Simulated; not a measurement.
C₃H₈Sn (charge +1): single-point calculation

System: C₃H₈Sn (Sn(eta1-allyl)H3), charge +1, multiplicity 2.
Method: UKS PBE0-D4/def2-SVP.

The geometry comes from this level: PBE-D4/def2-SVP.

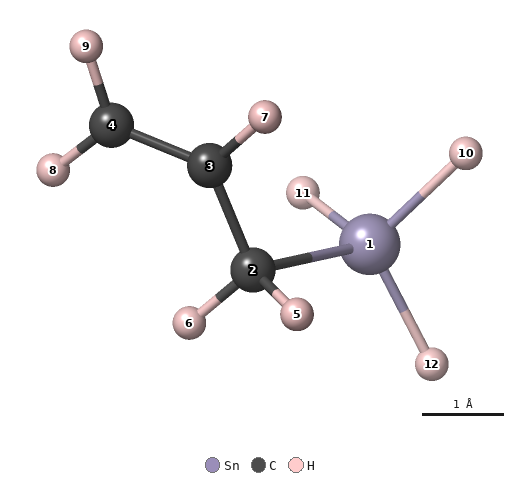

*The structure as given in the input (ball-and-stick view, seen at a tilt; atoms are numbered from 1 in the order of the input). Sticks mark near contacts.*

**Input file**
```yaml
crystal:
  periodic: [false, false, false]
  atoms:
    - {symbol: Sn, position_ang: [-0.087190, -0.721224, -1.783016]}
    - {symbol: C, position_ang: [-0.110252, -0.791365, 0.417205]}
    - {symbol: C, position_ang: [0.517348, 0.432752, 0.989776]}
    - {symbol: C, position_ang: [-0.139605, 1.469680, 1.547769]}
    - {symbol: H, position_ang: [0.437754, -1.715590, 0.693190]}
    - {symbol: H, position_ang: [-1.171232, -0.904031, 0.718792]}
    - {symbol: H, position_ang: [1.620363, 0.487217, 0.917447]}
    - {symbol: H, position_ang: [-1.238777, 1.471356, 1.644798]}
    - {symbol: H, position_ang: [0.398261, 2.351416, 1.928620]}
    - {symbol: H, position_ang: [1.528685, -0.410779, -2.320216]}
    - {symbol: H, position_ang: [-1.124153, 0.558838, -2.308852]}
    - {symbol: H, position_ang: [-0.631214, -2.228260, -2.445514]}
basis:
  gaussian: {orbitals: def2-SVP}
total_charge: 1
magnetization: {spin_polarized: true, initial_magnetization: 1}
hamiltonian: {xc: pbe0, dispersion: d4}
output: {orbitals: {seedname: orbitals}}
```

Command:
```bash
dft run in.yaml --threads 4 --pin off --events-out ev --progress --plain --max-ram 3916MiB
```

**Log**
```
Functional definition: PBE0
  name "PBE0"
  cite "Adamo & Barone, J. Chem. Phys. 110, 6158 (1999) doi:10.1063/1.478522"
  cite "Perdew, Burke & Ernzerhof, Phys. Rev. Lett. 77, 3865 (1996) doi:10.1103/PhysRevLett.77.3865"
  parent pbe
  parameter a = 0.25
  parameter kappa = 0.804
  parameter beta = 0.06672455060314922
  exchange = (1 - a)*pbe_x(kappa = kappa, mu = beta*pi^2/3) + a*exact_x
  correlation = pbe_c(beta = beta)
1196 factors; integrals over basis functions are off by at most 1.2e-3 eV
mean field evaluation 1: about -9038.8541 eV, gradient 5.0e1 eV
mean field evaluation 2: about -8954.6196 eV, gradient 1.2e2 eV
mean field evaluation 4: about -9055.0133 eV, gradient 1.4e1 eV
mean field evaluation 8: about -9056.2435 eV, gradient 8.2e-1 eV
mean field evaluation 16: about -9056.4383 eV, gradient 4.9e-3 eV
mean field -9056.43834842 eV, -332.8179706300 hartree, gradient 4.5e-5 eV, S^2 0.759102; 0 other end points of the search recorded, 0 dependent functions left out
reference -9056.43838092 eV, -332.8179718244 hartree; 24, 23 occupied and 84, 85 virtual orbitals, 1196 factors
Total energy: -9056.61178087 eV, -332.8243441549 hartree
```

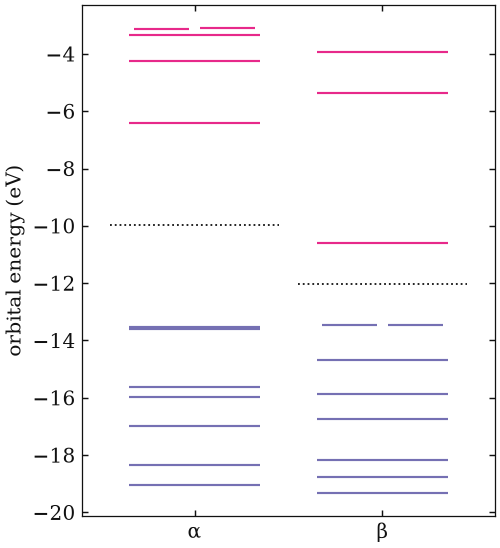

*Orbital energies near the frontier for α and β spins; the dotted line parts filled from empty levels, and levels within 0.02 eV of each other stand side by side.*

α: highest filled −13.52 eV, lowest empty −6.41 eV, 7.11 eV apart; β: highest filled −13.46 eV, lowest empty −10.61 eV, 2.85 eV apart.

**Summary**

| quantity | value |
| --- | --- |
| outcome | converged |
| total energy | −9056.6118 eV |
| mean-field energy | −9056.4384 eV |
| dispersion energy | −0.1734 eV |
| ⟨S²⟩ | 0.759 |
| SCF solution under orbital rotations | stable |
| HOMO (either spin) | −13.46 eV |
| LUMO (either spin) | −10.61 eV |
| hardware | 4 threads of Arm Neoverse V1, 23 GiB of memory available, shared host |
| wall time | 2.6 s (CPU time 9.4 s) |
| peak memory | 0.31 GiB |
